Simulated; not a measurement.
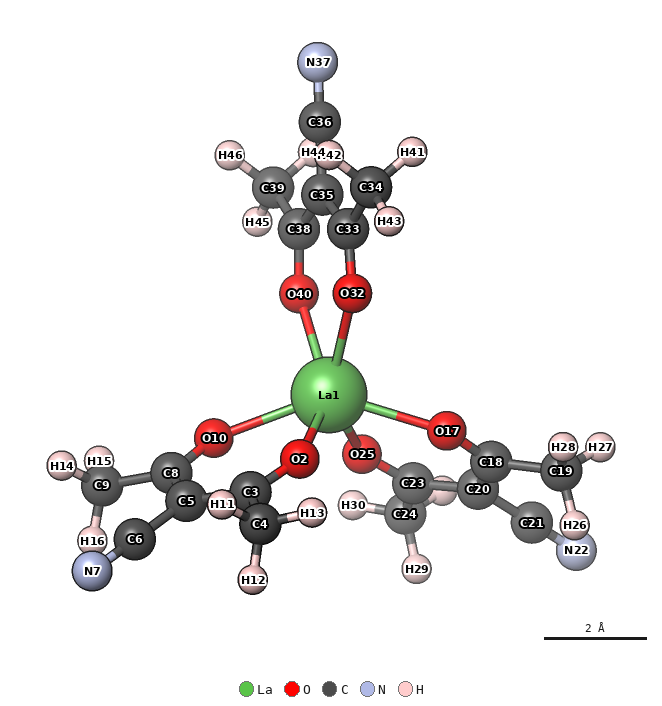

*The structure as given in the input (ball-and-stick view, seen at a tilt; atoms are numbered from 1 in the order of the input). Sticks mark near contacts.*

Bond lengths as drawn: C–C 1.43 to 1.51 Å, C–H 1.10 to 1.11 Å, C–N 1.18 Å, C–O 1.27 Å and La–O 2.43 Å.

## Run report: C$_{18}$H$_{18}$LaN$_{3}$O$_{6}$ (charge +1), geometry relaxation (part 1 of 2)

- system: C$_{18}$H$_{18}$LaN$_{3}$O$_{6}$ (La(3-CNacac)3), charge +1, multiplicity 2
- method: UKS PBE-D4/def2-SVP

The geometry: PBE-D4/def2-SVP start. Figures and captions count atoms from 1; the log counts them from 0 in places.

Input file:
```yaml
crystal:
  periodic: [false, false, false]
  atoms:
    - {symbol: La, position_ang: [-0.002663, -0.000968, 0.004457]}
    - {symbol: O, position_ang: [0.470174, -0.492636, 2.331592]}
    - {symbol: C, position_ang: [1.408838, -0.388722, 3.184082]}
    - {symbol: C, position_ang: [1.149734, -0.884217, 4.585455]}
    - {symbol: C, position_ang: [2.694019, 0.176658, 2.872815]}
    - {symbol: C, position_ang: [3.670454, 0.241390, 3.911526]}
    - {symbol: N, position_ang: [4.477059, 0.297224, 4.766642]}
    - {symbol: C, position_ang: [3.050830, 0.680672, 1.573939]}
    - {symbol: C, position_ang: [4.432461, 1.250258, 1.366494]}
    - {symbol: O, position_ang: [2.255260, 0.670031, 0.581184]}
    - {symbol: H, position_ang: [1.880896, -1.671159, 4.862971]}
    - {symbol: H, position_ang: [1.287236, -0.065428, 5.321466]}
    - {symbol: H, position_ang: [0.122689, -1.284502, 4.655075]}
    - {symbol: H, position_ang: [5.207662, 0.492582, 1.602580]}
    - {symbol: H, position_ang: [4.542647, 1.588486, 0.320857]}
    - {symbol: H, position_ang: [4.612601, 2.098674, 2.058438]}
    - {symbol: O, position_ang: [-2.332341, 0.465400, 0.491592]}
    - {symbol: C, position_ang: [-3.187710, 1.401127, 0.385070]}
    - {symbol: C, position_ang: [-4.589932, 1.136967, 0.875337]}
    - {symbol: C, position_ang: [-2.878361, 2.688207, -0.177135]}
    - {symbol: C, position_ang: [-3.920038, 3.661256, -0.244911]}
    - {symbol: N, position_ang: [-4.777957, 4.464701, -0.303115]}
    - {symbol: C, position_ang: [-1.578308, 3.050301, -0.674101]}
    - {symbol: C, position_ang: [-1.372657, 4.433636, -1.240260]}
    - {symbol: O, position_ang: [-0.583125, 2.257766, -0.660698]}
    - {symbol: H, position_ang: [-4.870489, 1.863531, 1.665511]}
    - {symbol: H, position_ang: [-5.324204, 1.277721, 0.055556]}
    - {symbol: H, position_ang: [-4.658795, 0.107772, 1.270321]}
    - {symbol: H, position_ang: [-1.611200, 5.206478, -0.480904]}
    - {symbol: H, position_ang: [-0.326673, 4.546619, -1.576381]}
    - {symbol: H, position_ang: [-2.063605, 4.614806, -2.089249]}
    - {symbol: O, position_ang: [-0.486761, -2.329301, -0.471693]}
    - {symbol: C, position_ang: [-0.380062, -3.180467, -1.411262]}
    - {symbol: C, position_ang: [-0.869197, -4.584205, -1.153024]}
    - {symbol: C, position_ang: [0.184087, -2.865809, -2.696145]}
    - {symbol: C, position_ang: [0.252743, -3.903225, -3.673698]}
    - {symbol: N, position_ang: [0.311662, -4.757561, -4.480904]}
    - {symbol: C, position_ang: [0.682621, -1.564538, -3.051641]}
    - {symbol: C, position_ang: [1.249376, -1.352651, -4.433780]}
    - {symbol: O, position_ang: [0.667924, -0.572649, -2.255013]}
    - {symbol: H, position_ang: [-1.656592, -4.863756, -1.882920]}
    - {symbol: H, position_ang: [-0.047830, -5.316788, -1.293432]}
    - {symbol: H, position_ang: [-1.267091, -4.656914, -0.125252]}
    - {symbol: H, position_ang: [0.490853, -1.588894, -5.208128]}
    - {symbol: H, position_ang: [1.584581, -0.305876, -4.542318]}
    - {symbol: H, position_ang: [2.099204, -2.041997, -4.617018]}
basis:
  gaussian: {orbitals: def2-SVP, fitting: {mean_field: def2-universal-jkfit}}
total_charge: 1
magnetization: {spin_polarized: true, initial_magnetization: 1}
hamiltonian: {xc: pbe, dispersion: d4}
scf: {lower_state_search: "off"}
output: {orbitals: {seedname: orbitals}}
relax: {f_tol: 0.03, max_steps: 70}
```

Launch command:
```bash
dft run in.yaml --threads 2 --pin off --events-out ev --progress --plain --max-ram 32768MiB --backend cuda --devices 0, --max-vram 18GiB
```

What the program printed:
```
Functional definition: PBE
  name "PBE"
  cite "Perdew, Burke & Ernzerhof, Phys. Rev. Lett. 77, 3865 (1996) doi:10.1103/PhysRevLett.77.3865"
  parent pbe
  parameter kappa = 0.804
  parameter beta = 0.06672455060314922
  exchange = pbe_x(kappa = kappa, mu = beta*pi^2/3)
  correlation = pbe_c(beta = beta)
these checks for a lower state are left out or cut short: stability, starts, cluster_reference, orbital_swaps, neighbouring_geometries, increment
2594 factors; integrals over basis functions are off by at most 2.4e-1 eV
mean field evaluation 1: about -36452.6058 eV, gradient 1.1e2 eV
mean field evaluation 2: about -36306.9919 eV, gradient 2.1e2 eV
mean field evaluation 4: about -36499.9437 eV, gradient 2.0e1 eV
mean field evaluation 8: about -36502.6255 eV, gradient 9.9e0 eV
mean field evaluation 16: about -36503.2836 eV, gradient 2.7e0 eV
mean field -36503.43204051 eV, -1341.4763845740 hartree, gradient 1.9e-6 eV, S^2 0.753676; 0 other end points of the search recorded, 0 dependent functions left out
the calculation of the forces begins
reference -36503.43215468 eV, -1341.4763887694 hartree; 103, 102 occupied and 397, 398 virtual orbitals, 2594 factors
relax step   1: F+E_penalty+E_count = -36504.98761551 eV  Δ(F+E_penalty+E_count) = +0.000e0 eV  max|allowed force component| = 7.041e-1 eV/Å  Δτ_max = 0.0000 Å  (51 SCF iters, accepted)
these checks for a lower state are left out or cut short: stability, starts, cluster_reference, orbital_swaps, neighbouring_geometries, increment
2594 factors; integrals over basis functions are off by at most 2.4e-1 eV
mean field -36503.47835766 eV, -1341.4780866978 hartree, gradient 2.2e-6 eV, S^2 0.753812; 0 other end points of the search recorded, 0 dependent functions left out
the calculation of the forces begins
reference -36503.47847211 eV, -1341.4780909036 hartree; 103, 102 occupied and 397, 398 virtual orbitals, 2594 factors
relax step   2: F+E_penalty+E_count = -36505.02585312 eV  Δ(F+E_penalty+E_count) = -3.824e-2 eV  max|allowed force component| = 3.298e-1 eV/Å  Δτ_max = 0.0241 Å  (28 SCF iters, accepted)
these checks for a lower state are left out or cut short: stability, starts, cluster_reference, orbital_swaps, neighbouring_geometries, increment
2594 factors; integrals over basis functions are off by at most 2.4e-1 eV
mean field evaluation 32: about -36503.5000 eV, gradient 1.8e-2 eV
mean field -36503.48723611 eV, -1341.4784129746 hartree, gradient 2.7e-6 eV, S^2 0.753914; 0 other end points of the search recorded, 0 dependent functions left out
the calculation of the forces begins
reference -36503.48735043 eV, -1341.4784171758 hartree; 103, 102 occupied and 397, 398 virtual orbitals, 2594 factors
relax step   3: F+E_penalty+E_count = -36505.03837856 eV  Δ(F+E_penalty+E_count) = -1.253e-2 eV  max|allowed force component| = 7.888e-2 eV/Å  Δτ_max = 0.0203 Å  (26 SCF iters, accepted)
these checks for a lower state are left out or cut short: stability, starts, cluster_reference, orbital_swaps, neighbouring_geometries, increment
2594 factors; integrals over basis functions are off by at most 2.4e-1 eV
mean field -36503.48702852 eV, -1341.4784053458 hartree, gradient 2.3e-6 eV, S^2 0.753910; 0 other end points of the search recorded, 0 dependent functions left out
the calculation of the forces begins
reference -36503.48714284 eV, -1341.4784095472 hartree; 103, 102 occupied and 397, 398 virtual orbitals, 2594 factors
relax step   4: F+E_penalty+E_count = -36505.03907426 eV  Δ(F+E_penalty+E_count) = -6.957e-4 eV  max|allowed force component| = 5.210e-2 eV/Å  Δτ_max = 0.0087 Å  (26 SCF iters, accepted)
these checks for a lower state are left out or cut short: stability, starts, cluster_reference, orbital_swaps, neighbouring_geometries, increment
2594 factors; integrals over basis functions are off by at most 2.4e-1 eV
mean field -36503.48813296 eV, -1341.4784459333 hartree, gradient 2.8e-6 eV, S^2 0.753906; 0 other end points of the search recorded, 0 dependent functions left out
the calculation of the forces begins
reference -36503.48824729 eV, -1341.4784501348 hartree; 103, 102 occupied and 397, 398 virtual orbitals, 2594 factors
relax step   5: F+E_penalty+E_count = -36505.03973861 eV  Δ(F+E_penalty+E_count) = -6.643e-4 eV  max|allowed force component| = 7.204e-3 eV/Å  Δτ_max = 0.0070 Å  (24 SCF iters, accepted)
```

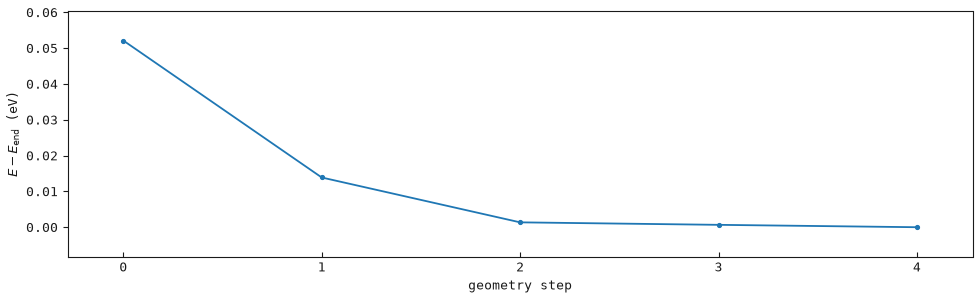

*Progress of the relaxation, step by step (the first geometry is step 0 here and step 1 in the log).*

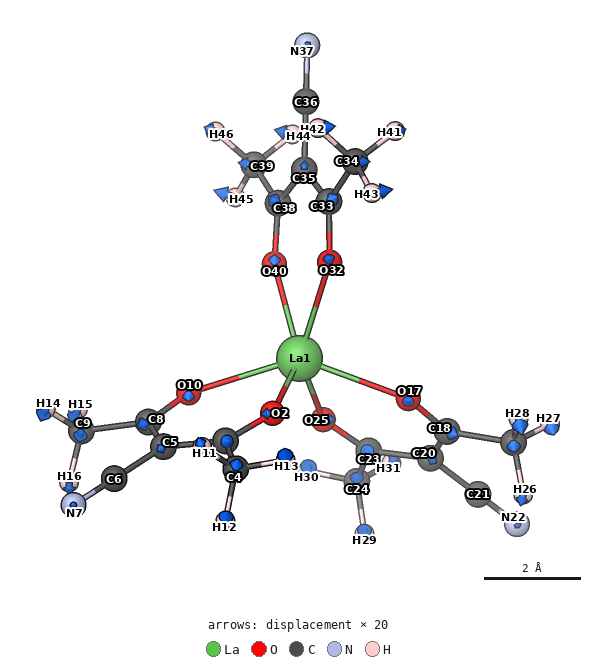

*The starting structure with the displacements as blue arrows, magnified 20 times (ball-and-stick view, seen at a tilt). The two geometries are laid on each other by the best rigid fit.*

The largest moves after the best rigid fit, 0.025 Å, are those of H15 and H45. Largest moves by element: H 0.025 Å, C 0.018 Å, O 0.014 Å, N 0.006 Å, La 0.001 Å. Among the contacts that change: C18–C20 1.438 → 1.453 Å, C20–C21 1.427 → 1.418 Å, C18–C19 1.509 → 1.500 Å, C23–O25 1.272 → 1.268 Å. The energy falls by 0.052 eV in 4 geometry steps. Largest force component: 0.7 eV/Å at the start, 0.0072 eV/Å at the end. (Atoms are counted from 1 in the order of the input.)

```
Total energy: -36505.03985294 eV, -1341.5354705909 hartree
Atom 0 at    -0.002076    -0.000678     0.003167 Å, force     0.000585     0.001116     0.000599 eV/Å
Atom 1 at     0.483260    -0.489994     2.330972 Å, force     0.002815    -0.001701     0.006828 eV/Å
Atom 2 at     1.404709    -0.398600     3.196824 Å, force    -0.003837    -0.000586    -0.001436 eV/Å
Atom 3 at     1.148341    -0.900734     4.587043 Å, force     0.001751     0.001255    -0.004903 eV/Å
Atom 4 at     2.700891     0.177650     2.880330 Å, force    -0.002036    -0.000200    -0.000743 eV/Å
Atom 5 at     3.670779     0.241622     3.912636 Å, force     0.000851    -0.000114     0.000636 eV/Å
Atom 6 at     4.477559     0.294993     4.770945 Å, force     0.000154    -0.000158     0.000587 eV/Å
Atom 7 at     3.063876     0.692639     1.570633 Å, force    -0.002442     0.000330    -0.004089 eV/Å
Atom 8 at     4.434131     1.267838     1.365752 Å, force    -0.003644    -0.000792     0.001754 eV/Å
Atom 9 at     2.254790     0.670534     0.595005 Å, force     0.005699     0.001696     0.000965 eV/Å
Atom 10 at     1.886225    -1.683422     4.860853 Å, force    -0.000033     0.000529     0.001711 eV/Å
Atom 11 at     1.285795    -0.084492     5.326728 Å, force     0.000764    -0.001544     0.000642 eV/Å
Atom 12 at     0.124520    -1.306777     4.660212 Å, force     0.000250    -0.000659    -0.000501 eV/Å
Atom 13 at     5.212392     0.512271     1.601721 Å, force     0.000418     0.001486     0.000620 eV/Å
Atom 14 at     4.547843     1.612903     0.323432 Å, force    -0.000201     0.000823     0.000288 eV/Å
Atom 15 at     4.611017     2.111577     2.064964 Å, force     0.001494    -0.000483     0.000045 eV/Å
Atom 16 at    -2.332066     0.478157     0.488660 Å, force    -0.007204     0.002856     0.000859 eV/Å
Atom 17 at    -3.200286     1.397217     0.395637 Å, force     0.001956    -0.003941     0.000968 eV/Å
Atom 18 at    -4.591487     1.136070     0.892568 Å, force     0.004872     0.001880    -0.001015 eV/Å
Atom 19 at    -2.885489     2.695307    -0.177243 Å, force     0.000749    -0.001983     0.000134 eV/Å
Atom 20 at    -3.920421     3.662266    -0.243292 Å, force    -0.000730     0.000824     0.000071 eV/Å
Atom 21 at    -4.780978     4.466528    -0.298452 Å, force    -0.000473     0.000207     0.000219 eV/Å
Atom 22 at    -1.574886     3.063255    -0.686335 Å, force     0.004203    -0.001949     0.000353 eV/Å
Atom 23 at    -1.371694     4.435534    -1.257308 Å, force    -0.001735    -0.003780     0.000964 eV/Å
Atom 24 at    -0.596957     2.256988    -0.662271 Å, force    -0.001554     0.005422    -0.002394 eV/Å
Atom 25 at    -4.868402     1.869753     1.678149 Å, force    -0.001653     0.000096    -0.000675 eV/Å
Atom 26 at    -5.329300     1.276343     0.075155 Å, force    -0.000786     0.000674     0.001534 eV/Å
Atom 27 at    -4.663999     0.110296     1.293765 Å, force     0.000562     0.000231     0.000706 eV/Å
Atom 28 at    -1.610562     5.211015    -0.499766 Å, force    -0.000634     0.000361    -0.001555 eV/Å
Atom 29 at    -0.328908     4.552374    -1.599906 Å, force    -0.000210    -0.000131    -0.000779 eV/Å
Atom 30 at    -2.069673     4.613654    -2.101780 Å, force    -0.000100     0.001504     0.000385 eV/Å
Atom 31 at    -0.483920    -2.329476    -0.484727 Å, force    -0.000817    -0.003589    -0.001206 eV/Å
Atom 32 at    -0.389509    -3.193706    -1.407322 Å, force    -0.000987    -0.001654     0.001002 eV/Å
Atom 33 at    -0.885688    -4.586323    -1.152318 Å, force     0.001085     0.004810    -0.001621 eV/Å
Atom 34 at     0.184429    -2.873245    -2.703538 Å, force    -0.000265    -0.000136     0.001292 eV/Å
Atom 35 at     0.251906    -3.904202    -3.674686 Å, force    -0.000062    -0.000191    -0.000349 eV/Å
Atom 36 at     0.308207    -4.761420    -4.482429 Å, force    -0.000209    -0.000181     0.000092 eV/Å
Atom 37 at     0.693654    -1.561035    -3.065503 Å, force     0.000711     0.000790    -0.001222 eV/Å
Atom 38 at     1.266883    -1.352351    -4.436026 Å, force    -0.000834    -0.001519     0.003626 eV/Å
Atom 39 at     0.668172    -0.586311    -2.255507 Å, force     0.001197     0.000789    -0.002002 eV/Å
Atom 40 at    -1.668579    -4.862052    -1.889300 Å, force     0.000580    -0.001361     0.000260 eV/Å
Atom 41 at    -0.066869    -5.322669    -1.292301 Å, force    -0.001388    -0.000280    -0.000549 eV/Å
Atom 42 at    -1.289764    -4.662488    -0.127940 Å, force    -0.000917    -0.000252    -0.000281 eV/Å
Atom 43 at     0.511041    -1.588886    -5.213876 Å, force     0.001304    -0.000449     0.000022 eV/Å
Atom 44 at     1.608918    -0.308866    -4.548167 Å, force     0.001152    -0.000320    -0.000716 eV/Å
Atom 45 at     2.112198    -2.049058    -4.615186 Å, force    -0.000400     0.000275    -0.001128 eV/Å
Dipole moment:    -0.000952    -0.000154     0.002120 e Å
Checks for a lower state left out: stability, starts, cluster_reference, orbital_swaps, neighbouring_geometries, increment
```

Timing: the PBE-D4/def2-SVP relaxation behind this (46 atoms in its input) took 42 s of wall time on one NVIDIA H100 GPU, with 2 threads of AMD EPYC 7R13. The host and GPU were shared, and the program was a development build.
